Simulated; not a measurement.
# V₄GaS₈: crystal structure

V₄GaS₈, cubic, space group F4̄3m (No. 216); a = 9.851 Å. This is the relaxed structure, by RPBE.

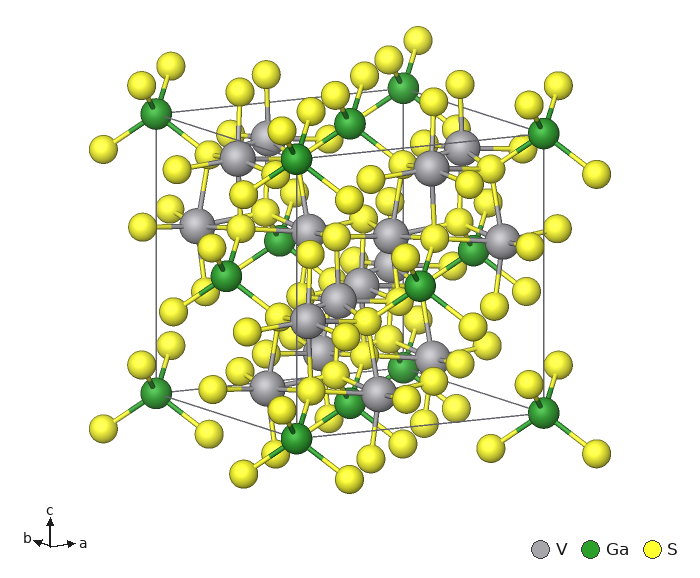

Thin lines mark the conventional cell. Atoms beyond the cell are drawn where they complete the neighbours of those inside.

Around each V lie six S, three at 2.32 Å and three at 2.57 Å. Around each Ga lie four S, at the corners of a regular tetrahedron, 2.33 Å away. No two GaS₄ tetrahedra have an atom in common. The bonds link all atoms into one three-dimensional net.

With 4 formula units in a cell of 956.1 Å³ the density is 3.68 g/cm³.

Measured cost: 2.3 min on 4 threads of Arm Neoverse V1, shared host (cell relaxation, RPBE, spin-polarised, V4GaS8, 13 atoms, k-mesh 6×6×6, cutoff 420 eV).
